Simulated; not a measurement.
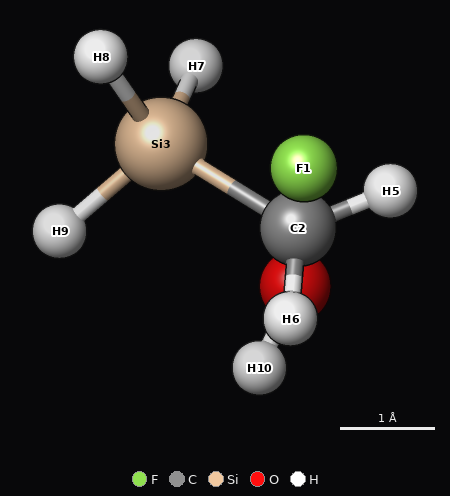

Figure 1. The structure as given in the input (ball-and-stick view, seen at a tilt; atoms are numbered from 1 in the order of the input).

## CH$_{6}$FOSi (charge −1): geometry relaxation

The run: geometry relaxation of CH$_{6}$FOSi, charge −1. Method and program: RKS PBE0-D4/def2-SVPD.

The input holds or restrains some coordinates. Figures and captions count atoms from 1; the log counts them from 0 in places.

**Output**
```
Functional definition: PBE0
  name "PBE0"
  cite "Adamo & Barone, J. Chem. Phys. 110, 6158 (1999) doi:10.1063/1.478522"
  cite "Perdew, Burke & Ernzerhof, Phys. Rev. Lett. 77, 3865 (1996) doi:10.1103/PhysRevLett.77.3865"
  parent pbe
  parameter a = 0.25
  parameter kappa = 0.804
  parameter beta = 0.06672455060314922
  exchange = (1 - a)*pbe_x(kappa = kappa, mu = beta*pi^2/3) + a*exact_x
  correlation = pbe_c(beta = beta)
1168 factors; their error is unknown
mean field evaluation 1: about -13758.1566 eV, gradient 2.6e1 eV
mean field evaluation 2: about -13756.0519 eV, gradient 4.4e1 eV
mean field evaluation 4: about -13759.4910 eV, gradient 3.2e0 eV
mean field evaluation 8: about -13759.5107 eV, gradient 3.7e-2 eV
mean field evaluation 16: about -13759.5980 eV, gradient 4.4e-5 eV
mean field -13759.59800516 eV, -505.6559000993 hartree, gradient 4.4e-5 eV, S^2 0.000000; 0 other end points of the search recorded, 0 dependent functions left out
the calculation of the forces begins
reference -13759.59803769 eV, -505.6559012946 hartree; 22, 22 occupied and 116, 116 virtual orbitals, 1168 factors
relax step   1: F+E_penalty+E_count = -13759.75864041 eV  Δ(F+E_penalty+E_count) = +0.000e0 eV  max|allowed force component| = 8.422e-1 eV/Å  Δτ_max = 0.0000 Å  (26 SCF iters, accepted)
  distance C 1 - O 3 held at 1.844691 Å   reaction = +1.5152e-1 eV/Å
  distance F 0 - C 1 held at 1.927047 Å   reaction = -1.5327e-1 eV/Å
these checks for a lower state are left out or cut short: starts, cluster_reference, orbital_swaps, neighbouring_geometries, increment
1168 factors; their error is unknown
mean field -13759.64025256 eV, -505.6574526625 hartree, gradient 8.7e-6 eV, S^2 0.000000; 0 other end points of the search recorded, 0 dependent functions left out
[... from here on the field's lines of each further geometry are left out, up to the last ...]
relax step   2: F+E_penalty+E_count = -13759.80111500 eV  Δ(F+E_penalty+E_count) = -4.247e-2 eV  max|allowed force component| = 2.937e-1 eV/Å  Δτ_max = 0.0553 Å  (31 SCF iters, accepted)
relax step   3: F+E_penalty+E_count = -13759.81178541 eV  Δ(F+E_penalty+E_count) = -1.067e-2 eV  max|allowed force component| = 1.722e-1 eV/Å  Δτ_max = 0.0410 Å  (32 SCF iters, accepted)
relax step   4: F+E_penalty+E_count = -13759.82112496 eV  Δ(F+E_penalty+E_count) = -9.340e-3 eV  max|allowed force component| = 2.052e-1 eV/Å  Δτ_max = 0.0584 Å  (31 SCF iters, accepted)
relax step   5: F+E_penalty+E_count = -13759.82852621 eV  Δ(F+E_penalty+E_count) = -7.401e-3 eV  max|allowed force component| = 4.614e-1 eV/Å  Δτ_max = 0.1406 Å  (31 SCF iters, accepted)
relax step   6: F+E_penalty+E_count = -13759.83264258 eV  Δ(F+E_penalty+E_count) = -4.116e-3 eV  max|allowed force component| = 2.633e-1 eV/Å  Δτ_max = 0.0594 Å  (31 SCF iters, accepted)
relax step   7: F+E_penalty+E_count = -13759.83164805 eV  Δ(F+E_penalty+E_count) = +9.945e-4 eV  max|allowed force component| = 2.266e-1 eV/Å  Δτ_max = 0.0699 Å  (30 SCF iters, rejected (line search))
relax step   8: F+E_penalty+E_count = -13759.83570178 eV  Δ(F+E_penalty+E_count) = -3.059e-3 eV  max|allowed force component| = 9.321e-2 eV/Å  Δτ_max = 0.0345 Å  (31 SCF iters, accepted)
relax step   9: F+E_penalty+E_count = -13759.83913127 eV  Δ(F+E_penalty+E_count) = -3.429e-3 eV  max|allowed force component| = 6.178e-2 eV/Å  Δτ_max = 0.0664 Å  (30 SCF iters, accepted)
relax step  10: F+E_penalty+E_count = -13759.82943740 eV  Δ(F+E_penalty+E_count) = +9.694e-3 eV  max|allowed force component| = 1.107e0 eV/Å  Δτ_max = 0.1470 Å  (36 SCF iters, rejected (line search))
relax step  11: F+E_penalty+E_count = -13759.84306300 eV  Δ(F+E_penalty+E_count) = -3.932e-3 eV  max|allowed force component| = 3.077e-1 eV/Å  Δτ_max = 0.0730 Å  (30 SCF iters, accepted)
relax step  12: F+E_penalty+E_count = -13759.84928617 eV  Δ(F+E_penalty+E_count) = -6.223e-3 eV  max|allowed force component| = 5.211e-1 eV/Å  Δτ_max = 0.0727 Å  (30 SCF iters, accepted)
relax step  13: F+E_penalty+E_count = -13759.87071240 eV  Δ(F+E_penalty+E_count) = -2.143e-2 eV  max|allowed force component| = 6.142e-1 eV/Å  Δτ_max = 0.1106 Å  (30 SCF iters, accepted)
relax step  14: F+E_penalty+E_count = -13759.92269811 eV  Δ(F+E_penalty+E_count) = -5.199e-2 eV  max|allowed force component| = 1.018e0 eV/Å  Δτ_max = 0.1647 Å  (30 SCF iters, accepted)
relax step  15: F+E_penalty+E_count = -13760.05247150 eV  Δ(F+E_penalty+E_count) = -1.298e-1 eV  max|allowed force component| = 1.356e0 eV/Å  Δτ_max = 0.1944 Å  (37 SCF iters, accepted)
relax step  16: F+E_penalty+E_count = -13760.21233132 eV  Δ(F+E_penalty+E_count) = -1.599e-1 eV  max|allowed force component| = 9.989e-1 eV/Å  Δτ_max = 0.1978 Å  (36 SCF iters, accepted)
relax step  17: F+E_penalty+E_count = -13760.28158575 eV  Δ(F+E_penalty+E_count) = -6.925e-2 eV  max|allowed force component| = 1.817e-1 eV/Å  Δτ_max = 0.1993 Å  (36 SCF iters, accepted)
relax step  18: F+E_penalty+E_count = -13760.29468516 eV  Δ(F+E_penalty+E_count) = -1.310e-2 eV  max|allowed force component| = 4.111e-2 eV/Å  Δτ_max = 0.0998 Å  (31 SCF iters, accepted)
relax step  19: F+E_penalty+E_count = -13760.29564296 eV  Δ(F+E_penalty+E_count) = -9.578e-4 eV  max|allowed force component| = 5.186e-2 eV/Å  Δτ_max = 0.0321 Å  (31 SCF iters, accepted)
relax step  20: F+E_penalty+E_count = -13760.29584131 eV  Δ(F+E_penalty+E_count) = -1.983e-4 eV  max|allowed force component| = 7.316e-2 eV/Å  Δτ_max = 0.0099 Å  (32 SCF iters, accepted)
the calculation of the forces begins
reference -13760.13388867 eV, -505.6755934548 hartree; 22, 22 occupied and 116, 116 virtual orbitals, 1168 factors
relax step  21: F+E_penalty+E_count = -13760.29598575 eV  Δ(F+E_penalty+E_count) = -1.444e-4 eV  max|allowed force component| = 8.257e-3 eV/Å  Δτ_max = 0.0052 Å  (33 SCF iters, accepted)
  distance C 1 - O 3 held at 1.844691 Å   reaction = +2.2499e0 eV/Å
  distance F 0 - C 1 held at 1.927047 Å   reaction = -2.6986e0 eV/Å
```

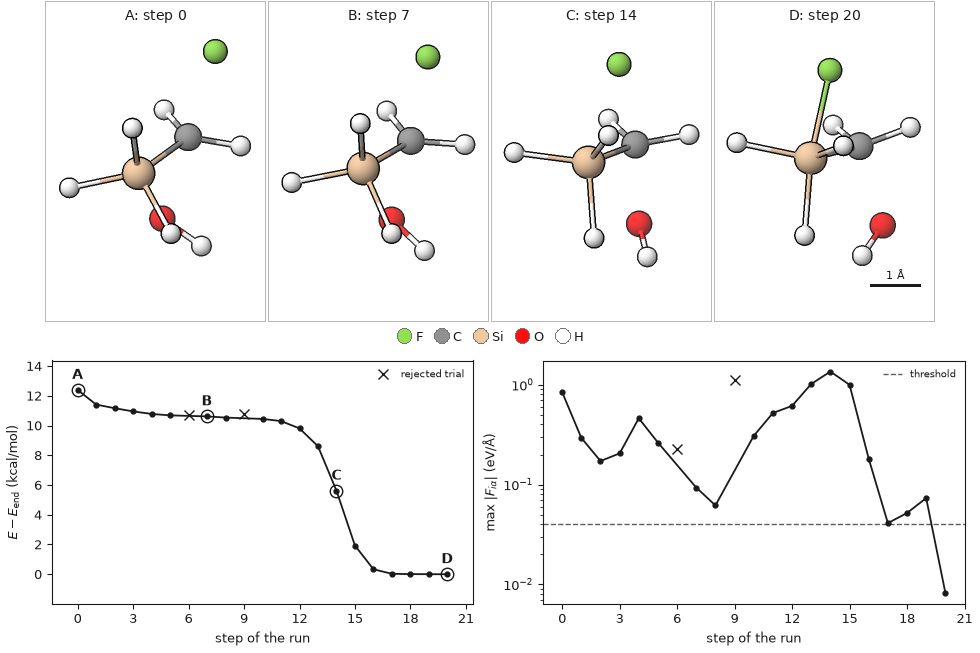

Figure 2. Frames of the restrained relaxation (ball-and-stick view, seen at a tilt) above the curves, on which the letters mark them (the first geometry is step 0 here and step 1 in the log).

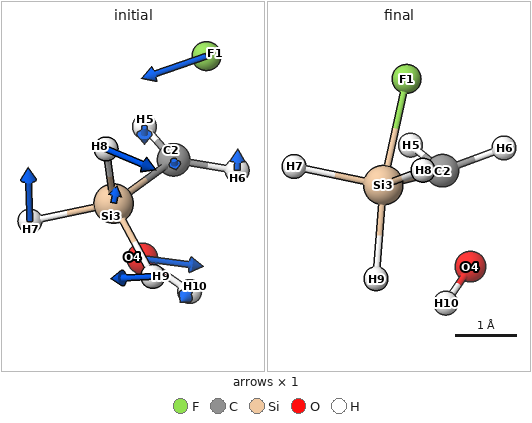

Figure 3. Before (left) and after (right) the restrained relaxation, at one scale (ball-and-stick view, seen at a tilt). The blue arrows give the displacements, at true length. F1 moves most after the best rigid fit: 1.17 Å. Largest moves by element: F 1.17 Å, O 1.07 Å, H 0.99 Å, Si 0.31 Å, C 0.24 Å. Among the contacts that change: F1–Si3 2.967 → 1.876 Å, Si3–H9 1.479 → 1.558 Å, Si3–H7 1.468 → 1.508 Å, Si3–H8 1.483 → 1.508 Å. New bonds form: F1–Si3 (2.97 → 1.88 Å). Among the angles that change: H7–Si3–H9 110.7° → 97.2°, H7–Si3–H8 104.7° → 112.7°, C2–Si3–H9 111.5° → 103.6°. The energy falls by 12.4 kcal/mol in 20 geometry steps. Largest force component: 0.84 eV/Å at the start, 0.0083 eV/Å at the end. The line search rejected the trial steps at points 6, 9 (counted from 0) and went back. (Atoms are counted from 1 in the order of the input.)

```
1168 factors; their error is unknown
mean field -13760.13385424 eV, -505.6755921897 hartree, gradient 1.4e-5 eV, S^2 0.000000; 1 other end points of the search recorded, 0 dependent functions left out
the calculation of the forces begins
reference -13760.13388867 eV, -505.6755934548 hartree; 22, 22 occupied and 116, 116 virtual orbitals, 1168 factors
Total energy: -13760.29602017 eV, -505.6815516777 hartree
Atom 0 at    -1.091959     0.136092     1.541163 Å, force    -0.382647     0.306380     2.654208 eV/Å
Atom 1 at    -0.819026    -0.082722    -0.353867 Å, force     0.982002    -0.540871    -4.809076 eV/Å
Atom 2 at     0.628838     0.127397     0.794139 Å, force     0.003175     0.001058     0.004511 eV/Å
Atom 3 at    -0.327072    -0.275554    -2.121261 Å, force    -0.608270     0.234713     2.153842 eV/Å
Atom 4 at    -1.371199    -1.018613    -0.284432 Å, force     0.001009    -0.003503    -0.001962 eV/Å
Atom 5 at    -1.457888     0.785921    -0.505392 Å, force     0.000820     0.002592    -0.002522 eV/Å
Atom 6 at     1.034560    -1.009032     1.698290 Å, force    -0.000823     0.000636     0.000607 eV/Å
Atom 7 at     0.915002     1.480605     1.394674 Å, force    -0.001342    -0.000777     0.000515 eV/Å
Atom 8 at     1.861466     0.070734    -0.157854 Å, force     0.001779    -0.000640    -0.002839 eV/Å
Atom 9 at     0.627378    -0.214926    -2.005561 Å, force     0.004298     0.000412     0.002715 eV/Å
Dipole moment:    -0.029038     0.031050     0.263933 e Å
```

**Trajectory as extended XYZ (Å, eV, eV/Å), 11 of the 21 frames kept, from step=1 to step=21**
```
10
Properties=species:S:1:pos:R:3:forces:R:3 step=1 energy=-13759.75864
F    -1.8968    0.9283    1.2019    0.0546   0.0089   0.0621
C    -0.8418    0.0054   -0.1205    0.7514  -0.1297   0.0472
Si    0.8723    0.0424    0.6080   -0.8422   0.1420  -0.3267
O     0.1428   -0.8914   -1.3969   -0.0730  -0.2171   0.1322
H    -1.4883   -0.8317    0.0490   -0.3549  -0.3572   0.1170
H    -1.2001    0.7616   -0.7904   -0.2153   0.4211  -0.2261
H     1.4094   -1.3062    0.8263    0.2456  -0.5050   0.1299
H     0.9399    0.6944    1.9378    0.0617   0.2311   0.5149
H     1.7970    0.8468   -0.2198    0.3102   0.2349  -0.2472
H     0.2657   -0.2497   -2.0955    0.0619   0.1710  -0.2034
10
Properties=species:S:1:pos:R:3:forces:R:3 step=3 energy=-13759.81178
F    -1.8116    0.9059    1.2406   -0.0734   0.0773   0.1336
C    -0.8383   -0.0090   -0.1484    0.2493  -0.2737  -0.4257
Si    0.8429    0.0541    0.6223    0.0554   0.0935   0.1722
O     0.1133   -0.9105   -1.4463   -0.1952   0.1369   0.0892
H    -1.5109   -0.8428    0.0309    0.0223   0.0562   0.0019
H    -1.2111    0.7850   -0.7912    0.0059  -0.0349   0.0564
H     1.4196   -1.3111    0.8706   -0.0264   0.0423  -0.0214
H     0.9152    0.7321    1.9760   -0.0140  -0.0343  -0.0734
H     1.8043    0.8532   -0.2204   -0.0260  -0.0345   0.0100
H     0.2769   -0.2570   -2.1341    0.0021  -0.0287   0.0573
10
Properties=species:S:1:pos:R:3:forces:R:3 step=5 energy=-13759.82853
F    -1.6349    0.8644    1.2836   -0.2923   0.3030   0.5031
C    -0.8043   -0.0446   -0.1988    0.6062  -0.7042  -1.2230
Si    0.8154    0.0934    0.6982   -0.0029   0.0031  -0.0292
O    -0.0122   -0.9550   -1.5940   -0.2337   0.8599   0.3287
H    -1.4972   -0.8540    0.0114    0.0427   0.0272   0.0111
H    -1.1993    0.7783   -0.7920    0.0219  -0.0661   0.0573
H     1.4048   -1.2705    0.9370   -0.0206   0.0351   0.0195
H     0.8527    0.8003    2.0243    0.0242  -0.0379  -0.0592
H     1.8017    0.8328   -0.1750   -0.0106  -0.0067   0.0353
H     0.2732   -0.2452   -2.1949   -0.1349  -0.4135   0.3564
10
Properties=species:S:1:pos:R:3:forces:R:3 step=7 energy=-13759.83165 accepted=F
F    -1.6520    0.8387    1.3005   -0.2690   0.2610   0.5188
C    -0.8176   -0.0348   -0.2009    0.6174  -0.8446  -1.1298
Si    0.8064    0.0769    0.6860    0.0494   0.2266  -0.1135
O    -0.0292   -0.9148   -1.6175   -0.4278   0.3572   0.7267
H    -1.4761   -0.8675    0.0215   -0.0514  -0.0076  -0.0503
H    -1.2497    0.7742   -0.7810    0.0431   0.0358   0.0221
H     1.3765   -1.2834    0.9719   -0.0571  -0.0030   0.0003
H     0.8836    0.8435    1.9734   -0.0077  -0.0436   0.0166
H     1.7909    0.7739   -0.2216    0.0690  -0.0162   0.0274
H     0.3673   -0.2069   -2.1323    0.0342   0.0343  -0.0182
10
Properties=species:S:1:pos:R:3:forces:R:3 step=9 energy=-13759.83913
F    -1.6339    0.7915    1.3297   -0.2718   0.2903   0.5697
C    -0.8208   -0.0400   -0.2069    0.6855  -0.6922  -1.3493
Si    0.8024    0.1029    0.6813   -0.0148   0.0019  -0.0060
O    -0.0605   -0.9089   -1.6456   -0.3944   0.4413   0.7531
H    -1.4790   -0.8744    0.0096    0.0008  -0.0130  -0.0194
H    -1.2569    0.7803   -0.7707    0.0075  -0.0164   0.0335
H     1.3322   -1.2683    0.9870    0.0172  -0.0083   0.0172
H     0.8924    0.8738    1.9643   -0.0149   0.0092  -0.0174
H     1.8212    0.7585   -0.2235   -0.0099  -0.0157   0.0021
H     0.4030   -0.2155   -2.1253   -0.0051   0.0030   0.0167
10
Properties=species:S:1:pos:R:3:forces:R:3 step=11 energy=-13759.84306
F    -1.5956    0.7394    1.3635   -0.2980   0.3021   0.6613
C    -0.8234   -0.0410   -0.2203    0.7457  -0.7708  -1.5267
Si    0.7910    0.1091    0.6847   -0.0273   0.0380   0.0034
O    -0.0926   -0.8874   -1.6873   -0.2130   0.7708   0.6755
H    -1.4697   -0.8853   -0.0065   -0.0134  -0.0040  -0.0144
H    -1.2797    0.7871   -0.7581    0.0291  -0.0413   0.0446
H     1.2984   -1.2616    1.0353    0.0000   0.0154   0.0159
H     0.8938    0.9287    1.9367    0.0026  -0.0059  -0.0420
H     1.8307    0.7120   -0.2390   -0.0176  -0.0341   0.0182
H     0.4471   -0.2012   -2.1090   -0.2080  -0.2703   0.1643
10
Properties=species:S:1:pos:R:3:forces:R:3 step=13 energy=-13759.87071
F    -1.5098    0.5954    1.4355   -0.2860   0.2819   0.8998
C    -0.8248   -0.0479   -0.2469    0.8552  -0.8635  -2.0309
Si    0.7656    0.1220    0.6943   -0.0180   0.0592   0.1440
O    -0.1397   -0.8142   -1.7786    0.0011   1.1045   0.7471
H    -1.4497   -0.9141   -0.0546   -0.0032   0.0197  -0.0063
H    -1.3186    0.7998   -0.7199    0.0285  -0.0647   0.0544
H     1.2073   -1.2346    1.1858   -0.0493   0.1130  -0.0054
H     0.9058    1.0743    1.8506    0.0261  -0.0429  -0.1343
H     1.8627    0.5681   -0.2670   -0.0544  -0.0614   0.0731
H     0.5013   -0.1489   -2.0992   -0.5000  -0.5459   0.2585
10
Properties=species:S:1:pos:R:3:forces:R:3 step=15 energy=-13760.05247
F    -1.2642    0.3535    1.5208   -0.0908   0.2467   1.6229
C    -0.8221   -0.0732   -0.3056    1.0201  -0.7765  -3.5710
Si    0.6992    0.1367    0.7362   -0.3144   0.1687   0.5325
O    -0.2465   -0.6455   -1.9621    0.7181   1.5571   1.2556
H    -1.4157   -0.9665   -0.1432   -0.0299  -0.0249  -0.0023
H    -1.3869    0.8014   -0.6471    0.0982  -0.2032   0.1343
H     1.0538   -1.1501    1.4497   -0.0566   0.1996  -0.0656
H     0.9216    1.3064    1.6762    0.0744  -0.1136  -0.2484
H     1.8875    0.3289   -0.2291   -0.0634  -0.0906   0.0665
H     0.5734   -0.0917   -2.0958   -1.3557  -0.9632   0.2754
10
Properties=species:S:1:pos:R:3:forces:R:3 step=17 energy=-13760.28159
F    -1.1100    0.1921    1.5256   -0.3052   0.3629   2.6402
C    -0.8041   -0.0899   -0.3560    0.8900  -0.7854  -4.6950
Si    0.6306    0.1284    0.8098    0.0131   0.0659  -0.1817
O    -0.3304   -0.3910   -2.1132   -0.4150   0.5049   2.1716
H    -1.3561   -1.0210   -0.2480   -0.0365  -0.0220  -0.0178
H    -1.4458    0.7716   -0.5376    0.0285  -0.0058  -0.0362
H     1.0105   -1.0378    1.6790   -0.0112  -0.0190   0.0516
H     0.9479    1.4572    1.4467   -0.0533   0.0263   0.0274
H     1.8663    0.0970   -0.1426    0.0044  -0.0317   0.0380
H     0.5913   -0.1067   -2.0637   -0.1149  -0.0961   0.0020
10
Properties=species:S:1:pos:R:3:forces:R:3 step=19 energy=-13760.29564
F    -1.0913    0.1394    1.5416   -0.3921   0.3102   2.6650
C    -0.8202   -0.0831   -0.3532    1.0324  -0.5492  -4.7955
Si    0.6288    0.1279    0.7966   -0.0348  -0.0058  -0.0465
O    -0.3254   -0.2812   -2.1192   -0.5854   0.2445   2.1352
H    -1.3713   -1.0198   -0.2845   -0.0050   0.0037   0.0069
H    -1.4578    0.7857   -0.5096   -0.0031  -0.0028   0.0083
H     1.0349   -1.0090    1.7000    0.0031  -0.0002  -0.0057
H     0.9182    1.4786    1.4016    0.0017   0.0004  -0.0076
H     1.8546    0.0713   -0.1647    0.0171   0.0023   0.0228
H     0.6297   -0.2099   -2.0086   -0.0338  -0.0031   0.0172
10
Properties=species:S:1:pos:R:3:forces:R:3 step=21 energy=-13760.29599
F    -1.0920    0.1361    1.5412   -0.3826   0.3064   2.6542
C    -0.8190   -0.0827   -0.3539    0.9820  -0.5409  -4.8091
Si    0.6288    0.1274    0.7941    0.0032   0.0011   0.0045
O    -0.3271   -0.2756   -2.1213   -0.6083   0.2347   2.1538
H    -1.3712   -1.0186   -0.2844    0.0010  -0.0035  -0.0020
H    -1.4579    0.7859   -0.5054    0.0008   0.0026  -0.0025
H     1.0346   -1.0090    1.6983   -0.0008   0.0006   0.0006
H     0.9150    1.4806    1.3947   -0.0013  -0.0008   0.0005
H     1.8615    0.0707   -0.1579    0.0018  -0.0006  -0.0028
H     0.6274   -0.2149   -2.0056    0.0043   0.0004   0.0027
```

The run was set up as follows.

**Input**
```yaml
crystal:
  periodic: [false, false, false]
  atoms:
    - {symbol: F, position_ang: [-1.896800, 0.928300, 1.201900]}
    - {symbol: C, position_ang: [-0.841800, 0.005400, -0.120500]}
    - {symbol: Si, position_ang: [0.872300, 0.042400, 0.608000]}
    - {symbol: O, position_ang: [0.142800, -0.891400, -1.396900]}
    - {symbol: H, position_ang: [-1.488300, -0.831700, 0.049000]}
    - {symbol: H, position_ang: [-1.200100, 0.761600, -0.790400]}
    - {symbol: H, position_ang: [1.409400, -1.306200, 0.826300]}
    - {symbol: H, position_ang: [0.939900, 0.694400, 1.937800]}
    - {symbol: H, position_ang: [1.797000, 0.846800, -0.219800]}
    - {symbol: H, position_ang: [0.265700, -0.249700, -2.095500]}
basis:
  gaussian: {orbitals: def2-SVPD}
total_charge: -1
hamiltonian: {xc: pbe0, dispersion: d4}
relax: {f_tol: 0.04, max_steps: 150, escape_saddle: false, constraints: [{distance: [1, 3]}, {distance: [0, 1]}]}
```

Launched with:
```bash
dft run in.yaml --threads 4 --pin off --events-out ev --progress --plain --max-ram 9574MiB
```

**Results in brief**

| quantity | value |
| --- | --- |
| outcome | converged under the restraints of the input |
| total energy | −13760.2960 eV |
| mean-field energy | −13760.1339 eV |
| dispersion energy | −0.1621 eV |
| SCF solution under orbital rotations | stable |
| largest force (length of the vector) at the end, held atoms and coordinates included | 4.938 eV/Å |
| hardware | 4 threads of Arm Neoverse V1, 23 GiB of memory available, shared host |
| wall time | 45 s (CPU time 2.7 min) |
| peak memory | 0.31 GiB |
